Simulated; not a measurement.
# The substitutional impurity Au_Al in Al2O3 (R-3c) at charge +1, part 2 of 2

Aim: the structure, spin and electronic states of Au_Al in Al2O3 (R-3c) with charge +1. The model is a cell of 80 host atoms with 1 Al taken out and 1 Au put in.

Plane-wave PAW DFT, PBEsol; relaxation and single points of a defect supercell at fixed charge in a uniform background.

So far: Starting point; Relaxation, PBEsol.

## (2) Relaxation, PBEsol (continued)

Level of this step: plane-wave PAW DFT, PBEsol; relaxation of all atoms of a defect supercell at fixed charge in a uniform background; PAW set soft_1.

Step by step:

| step | energy less that of the first step (eV) | largest force component (eV/Å) |
| --- | --- | --- |
| 1 | 0.0000 | 8.7176 |
| 2 | -4.7132 | 2.2003 |
| 3 | -5.6512 | 0.7741 |
| 4 | -5.8440 | 0.1926 |
| 5 | -5.8600 | 0.0619 |
| 6 | -5.8542 | 0.1758 |
| 7 | -5.8627 | 0.0433 |
| 8 | -5.8627 | 0.0423 |
| 9 | -5.8635 | 0.0131 |

Relaxation steps 6, 8 were tried and not accepted.

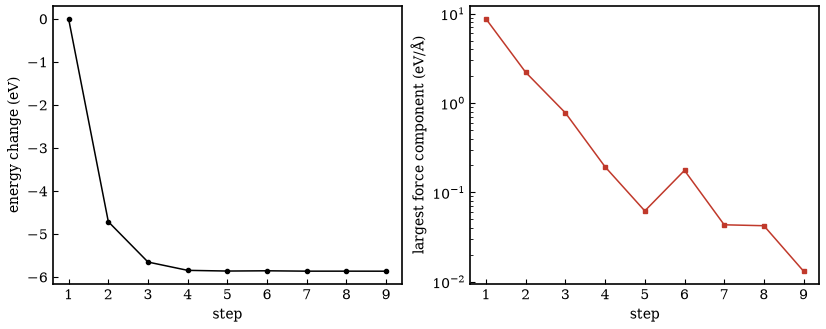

Energy and largest force along the relaxation.

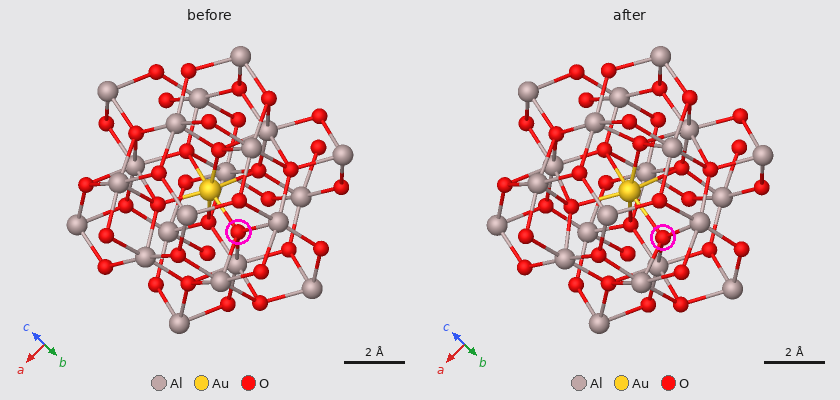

Before and after: the atoms that start within 5 Å of the centre. O26, which moves most, is ringed if it is among them.

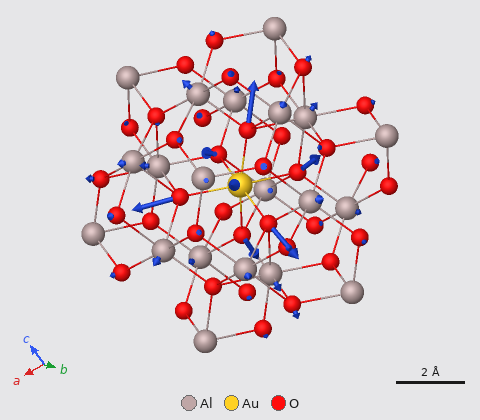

Displacements in the relaxation from the typed sites near the centre, exaggerated; the longest in the cell stands for 0.24 Å.

The atoms that moved most (Å, from the sites as typed, ahead of the random displacement):

| atom | dx | dy | dz | length |
| --- | --- | --- | --- | --- |
| O26 | -0.105 | 0.215 | 0.040 | 0.243 |
| O20 | -0.106 | -0.217 | 0.013 | 0.242 |
| O49 | 0.231 | -0.004 | 0.061 | 0.239 |
| O18 | 0.100 | -0.048 | -0.117 | 0.162 |
| O47 | -0.010 | 0.112 | -0.116 | 0.161 |
| O25 | -0.095 | -0.056 | -0.110 | 0.156 |
| Au2 | 0.000 | 0.006 | 0.114 | 0.114 |
| Al11 | 0.029 | -0.054 | 0.029 | 0.068 |

The largest force component ends at 0.0131 eV/Å, within the tolerance of 0.02 eV/Å. The energy fell by 5.86 eV, counted from the randomly displaced start.

Neighbours of Au2 at the end:

| atom | distance (Å) |
| --- | --- |
| O20 | 2.044 |
| O26 | 2.045 |
| O49 | 2.049 |
| O47 | 2.195 |
| O25 | 2.198 |
| O18 | 2.204 |
| Al1 | 2.791 |
| Al63 | 2.874 |
| Al53 | 2.877 |
| Al33 | 2.881 |

## (3) Levels and charges at this geometry

Defect states can disperse in a cell of this size, so the energy is taken again at a 2×2×2 shifted mesh, on the relaxed structure. This run also reports how far each state near the gap is spread, and the spin density at the nuclei.

The sampling is now a 2×2×2 shifted mesh.

qp1_M3.point/input.yaml

```yaml
crystal:
  checkpoint: "../qp1_M3.relax.run"
  host: checkpoint
total_charge: 1
basis:
  ecutwfc: 420
  xc_grid: 2
hamiltonian:
  xc: pbesol
  pseudopotentials: { kind: paw, paw: { folder: soft_1 }, xc_functional: pbe }
kpoints:
  mp_grid: { grid: [2, 2, 2], shift: [0.5, 0.5, 0.5] }
magnetization:
  spin_polarized: true
  initial_magnetization: 3
  spin_locking: { lock_magnetization: hard }
scf:
  occupations: { method: fermi_dirac, width: 0.01 }
  max_iter: 60
output:
  forces: true
  eigenvalues: true
  charged_corrections:
    epsilon: [3.29, 3.29, 3.26]
    static_epsilon: [9.66, 9.66, 11.75]
    defect_position: [0.426023, 0.426023, 0.426023]
  eigenstates: { localisation: true }
  populations: true
  efg: {}
checkpoint:
  read: "../qp1_M3.relax.run"
  write: "../qp1_M3.point.run"
  compress: false
  write_wavefunctions: false
  write_every: 100000
```

On the command line:

```console
$ dft run input.yaml --threads 4 --pin off --max-ram 7536MiB --backend cpu --events-out ev --progress --plain --runs-dir out
```

Numbers of over 12 decimals in the logs are rounded to 6 here.

The log of the run:

```text
[...]
crystal.checkpoint: the structure is that of <dir>, a `relax` run, at its step 9: its result, under pbesol at a charge of 1 e; 80 atoms read, 0 with a starting moment; crystal.structure_sha256 for this input is
Au: output.efg is read without spin–orbit coupling, which moves field gradients at and beside such atoms by some per cent and up to a factor of two; PAW files take it under magnetization.noncollinear and magnetization.spin_orbit
[...]
Crystal: 80 atoms, lattice volume = 684.717 Å³
Basis set: ecut = 420 eV, 13355 PW (Γ), exchange–correlation on 144×144×144 points (8 copies of the dense FFT grid, shifted against one another)
Bands: 281, of which v1, the nominal top of the filled ones, is band 200 counted from 1 (199 counted from 0)
Symmetry: 1 space group operations
[...]
k-points: 4 of 8 (time reversal used)
[...]
Stability of the state it starts from, as read at its close in the collinear treatment: not read negative (Ritz values of 1 − χ₀K, real part plus size of imaginary part, from 1.0 to 1.2, by its mixing steps under no symmetry); [...]
Starting moments: Σ|m| = 3 μB on 80 of 80 sites; this step starts from the density that it was given
[...]
iter 1 solved again at ethr=2.26e-5 eV; its pass at ethr=3.10e-3 eV (dr2=9.03e-2 eV) is discarded
[...]
SCF iter  11: F=-56312.889468 eV  HF=-56312.889468 eV  |F-HF|=2.18e-11  |Δ(HF+E_count)|=   1.86e-9  Δρ=3.38e-7 (↑2.91e-7 ↓3.38e-7)  dr2=1.55e-9  dr2_m=1.66e-10  M=3.000 μB ∫|m|=3.130 μB  ethr=8.53e-12  ⟨swp⟩=2.5  Hψ=3900  notcnv=0
SCF 1 converged in 11 iterations: F = -56312.889468 eV  dr2 = 1.55e-9
[...]
SCF converged after 11 iterations
[...]
Magnetization: 3.0000 μB (201.0000 up, 198.0000 down)
Absolute magnetization: 3.1305 μB (∫|ρ↑−ρ↓|, with the PAW one-centre terms)
[...]
Per-site moments (μB) at R_I (Å): [(-0.00135487, 0.765467), (0.843868, 0.843252), (-6.187469332334348e-7, 0.765161), [... 77 left out ...]
Free energy (F): -56312.889468 eV
[...]
Internal energy: -56312.885872 eV  (E = F + TS)
E sigma→0 (E₀):  -56312.887670 eV
Entropy (-TS):   -0.003596 eV (-0.045 meV/atom)
Fermi energy:    8.672158 (↑ 11.703262, ↓ 7.843371) eV
[...]
--- Forces (eV/Å), atoms counted from 1 ---
  atom   1  Al     0.04713947    -0.00563365    -0.01879618
  atom   2  Au     0.00172003    -0.07322931     0.10616951
  [... 15 atoms left out ...]
  atom  18  O     -0.01667595     0.03959044     0.05768909
  [... 1 atom left out ...]
  atom  20  O      0.01969888     0.07609297     0.10760501
  [... 4 atoms left out ...]
  atom  25  O      0.06156215     0.00070678    -0.03804133
  atom  26  O     -0.13331579    -0.17045223     0.00056146
  [... 6 atoms left out ...]
  atom  33  Al    -0.07654396    -0.08440003     0.09235515
  [... 13 atoms left out ...]
  atom  47  O      0.01085011    -0.01512260    -0.01573221
  [... 1 atom left out ...]
  atom  49  O     -0.06063351     0.05692949    -0.15896053
  [... 3 atoms left out ...]
  atom  53  Al     0.03259942    -0.05839569    -0.01707752
  [... 27 atoms left out ...]
  max |Σ_I F_I| component: 1.10e-5 eV/Å
--- PAW observables at the nuclei: V_zz in 10²¹ V/m², potentials from the cell's mean, atoms counted from 1 ---
  atom   1  Al V_zz =    +1.080733   η = 0.0968   by run symmetry: allowed
            electrostatic potential = -1231.828613 V   contact ρ = 10081.663551 e/Å³   contact ρ_s (e/Å³): all electrons -0.067987, valence -0.068883
  atom   2  Au V_zz =   +15.915283   η = 0.1869   by run symmetry: allowed
[...]
atom  18  O  V_zz =    +5.023223   η = 0.9180   by run symmetry: allowed
[...]
atom  20  O  V_zz =    +6.454440   η = 0.3900   by run symmetry: allowed
[...]
atom  25  O  V_zz =    -4.522309   η = 0.9901   by run symmetry: allowed
[...]
atom  26  O  V_zz =    +6.444289   η = 0.6246   by run symmetry: allowed
[...]
atom  33  Al V_zz =    -0.585360   η = 0.6049   by run symmetry: allowed
[...]
atom  47  O  V_zz =    +5.220872   η = 0.9038   by run symmetry: allowed
[...]
atom  49  O  V_zz =    +6.131262   η = 0.5246   by run symmetry: allowed
[...]
atom  53  Al V_zz =    -0.613974   η = 0.3299   by run symmetry: allowed
[...]
F Makov-Payne    = n/a  (the rows are of the electrons' constant alone; dft place-levels tells what screens the charge)
[...]
--- Band table (eV; the first three rows and the last of 8) ---
[...]
[... further k-points left out ...]
--- Löwdin populations: 80 sites ---
  site symbol       q [e]    m [muB]
     0     Al      1.7763    -0.0080
     1     Au     17.5255     0.8939
  [... 15 atoms left out ...]
    17      O      6.7159     0.2353
  [... 1 atom left out ...]
    19      O      6.7064     0.2809
  [... 4 atoms left out ...]
    24      O      6.7275     0.2128
    25      O      6.7204     0.2515
  [... 6 atoms left out ...]
    32     Al      1.7648    -0.0069
  [... 13 atoms left out ...]
    46      O      6.7138     0.2395
  [... 1 atom left out ...]
    48      O      6.7236     0.2459
  [... 3 atoms left out ...]
    52     Al      1.7667    -0.0073
  [... 27 atoms left out ...]
  spilling = 0.007657 (of n_electrons = 399.000000)
```

Run time: 2.8 min. Hardware: 4 threads of Arm Neoverse V1, shared host; peak memory 4.1 GiB.

Under PBEsol at a 2×2×2 shifted mesh the largest force component on this structure is 0.17 eV/Å, so it isn't at rest in these settings.

States next to the filling edge at the first k-point, on the run's own zero (eigenstates.tsv). The participation number counts the atoms that a state is spread over, of 80; bands count from 0.

| spin | band | energy (eV) | occupation | participation | largest share on | share |
| --- | --- | --- | --- | --- | --- | --- |
| down | 192 | 7.616 | 1.00 | 40.3 | O56 | 0.05 |
| down | 193 | 7.643 | 1.00 | 35.2 | O35 | 0.06 |
| down | 194 | 7.716 | 1.00 | 32.5 | Au2 | 0.07 |
| down | 195 | 7.730 | 1.00 | 26.8 | Au2 | 0.11 |
| down | 196 | 7.801 | 0.99 | 19.2 | Au2 | 0.16 |
| down | 197 | 7.830 | 0.79 | 46.6 | O18 | 0.04 |
| down | 198 | 7.860 | 0.16 | 35.5 | Au2 | 0.07 |
| down | 199 | 10.251 | 0.00 | 4.5 | Au2 | 0.41 |
| down | 200 | 10.279 | 0.00 | 4.5 | Au2 | 0.41 |
| down | 201 | 14.052 | 0.00 | 51.6 | Au2 | 0.08 |
| down | 202 | 15.357 | 0.00 | 23.9 | Au2 | 0.16 |
| up | 195 | 7.605 | 1.00 | 39.1 | O19 | 0.05 |
| up | 196 | 7.620 | 1.00 | 42.0 | O79 | 0.05 |
| up | 197 | 7.759 | 1.00 | 49.2 | O46 | 0.03 |
| up | 198 | 7.772 | 1.00 | 48.8 | O30 | 0.03 |
| up | 199 | 9.447 | 1.00 | 5.1 | Au2 | 0.37 |
| up | 200 | 9.484 | 1.00 | 5.1 | Au2 | 0.37 |
| up | 201 | 13.915 | 0.00 | 33.6 | Au2 | 0.12 |
| up | 202 | 15.149 | 0.00 | 21.9 | Au2 | 0.17 |
| up | 203 | 15.921 | 0.00 | 61.9 | Au2 | 0.06 |
| up | 204 | 16.738 | 0.00 | 63.1 | Al1 | 0.03 |
| up | 205 | 16.875 | 0.00 | 58.5 | O29 | 0.04 |

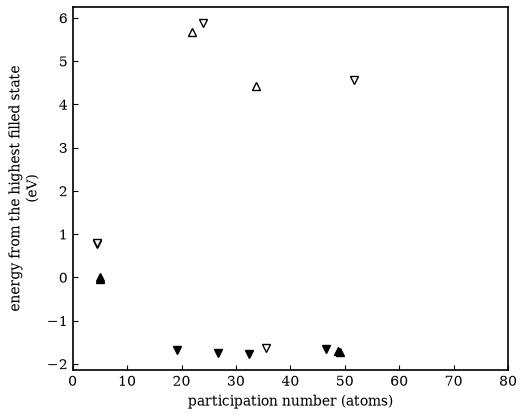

States next to the filling edge at the first k-point: energy against spread. Filled marks are occupied, open marks empty; triangles up and down are the spins.

Valence electrons by atom (Löwdin), nearest atoms first, with the excess over far atoms of the same element, which can also hold differences between inequivalent host sites (the log counts sites from 0):

| atom | distance from the centre (Å) | electrons | excess |
| --- | --- | --- | --- |
| Au2 | 0.11 | 17.525 | - |
| O20 | 2.08 | 6.706 | -0.058 |
| O49 | 2.09 | 6.724 | -0.041 |
| O26 | 2.10 | 6.720 | -0.044 |
| O25 | 2.12 | 6.728 | -0.037 |
| O18 | 2.12 | 6.716 | -0.049 |
| O47 | 2.12 | 6.714 | -0.051 |
| Al1 | 2.68 | 1.776 | 0.040 |

The largest moments in the atoms' spheres: Au2 0.84, O20 0.22, O26 0.20, O47 0.20, O18 0.20, O49 0.19 μB.

Isotropic hyperfine couplings from the contact spin densities (Fermi contact term with core polarisation, no dipolar part), the largest:

| atom | isotope | distance from the centre (Å) | contact spin density (e/Å³) | A (MHz) |
| --- | --- | --- | --- | --- |
| Au2 | 197Au | 0.11 | -16.1 | -61.7 |
| O25 | 17O | 2.12 | 0.641 | -19.2 |
| O47 | 17O | 2.12 | 0.630 | -18.9 |
| O18 | 17O | 2.12 | 0.626 | -18.8 |
| O49 | 17O | 2.09 | 0.574 | -17.2 |
| O26 | 17O | 2.10 | 0.558 | -16.7 |
| O20 | 17O | 2.08 | 0.553 | -16.6 |
| Al1 | 27Al | 2.68 | -0.0680 | -3.9 |
| Al53 | 27Al | 2.85 | -0.0605 | -3.5 |
| Al33 | 27Al | 2.85 | -0.0578 | -3.3 |

From the caveats of place-levels on the PBEsol run of this state at a 2×2×2 shifted mesh, each cut to its opening words:

- charge +1 (3 μB): it parts from the run at its places by a charge that spreads by about 2.3 Å along one vector (1.4 Å or more is wide), by its potential at epsilon [3.29, 3.29, [...]
- charge +1 (3 μB): its displacements don't fall off away from the defect: farther atoms stand 0.01 Å off the host's places
- charge +1 (3 μB): its moments are held at its close (magnetization.spin_locking), by a field of 0.820 eV a Bohr magneton, and its energy and levels are of the state that this [...]

## (4) What came out

- charge: +1
- total moment: 3.00 μB, locked in the input
- energy over the lowest state of this charge, uncorrected: 2.01 eV
- energy gained in the first finished relaxation of this state as set up: 5.86 eV, from the randomly displaced start
- largest displacement from the ideal sites: 0.24 Å
- neighbours of Au2: O 2.04, O 2.04, O 2.05, O 2.20, O 2.20, O 2.20 Å
- correction by place-levels, image charge and alignment (PBEsol): 0.54 eV
- move of Au2 off its site: 0.11 Å
- states at the filling edge: filled in part
- largest moment in an atom's sphere: 0.84 μB on Au2

In words: At charge +1 the cell relaxes by 5.86 eV from its start (a figure that depends in part on that start) in its first finished relaxation; after the last one (PBEsol) atoms stand up to 0.24 Å from the ideal sites. place-levels (PBEsol) holds charge +1 at 1 μB (lowest) and 3 μB (1.96 eV over the lowest), and puts (+1/0) at 1.80 eV above the valence top, with a gap of 6.04 eV. Another run of this charge, with another spin or start, lies 2.01 eV lower under PBEsol at a 2×2×2 shifted mesh, so this is not the ground state. The energy fell by 5.863 eV from the randomly displaced start; against the sites as typed, O26 ends farthest off, by 0.24 Å. Under PBEsol at a 2×2×2 shifted mesh, some levels at the filling edge are filled in part, under a smearing of 0.01 eV. Keep in mind: PBEsol makes the gap too small and tends to spread out bound carriers; spin–orbit coupling, which can matter with heavy atoms, is left out; force components of up to 0.17 eV/Å remain in a run at the final settings.

[Logs are printed without paths, hosts, clocks, repeated set-up lines and the standing remarks that a program may print on its own settings, such as how far it seeks lower states.]

[Hosts, paths, dates, database ids (printed as entryN), source tags and the programs' standing remarks are cut or masked in the printed files.]

[A defect's name tells the site on which it was built; relaxed atoms can leave that site.]

[For some hosts the program warned that the k-mesh of the response run may be too coarse for force constants and the static dielectric constant; such warnings are not shown here.]
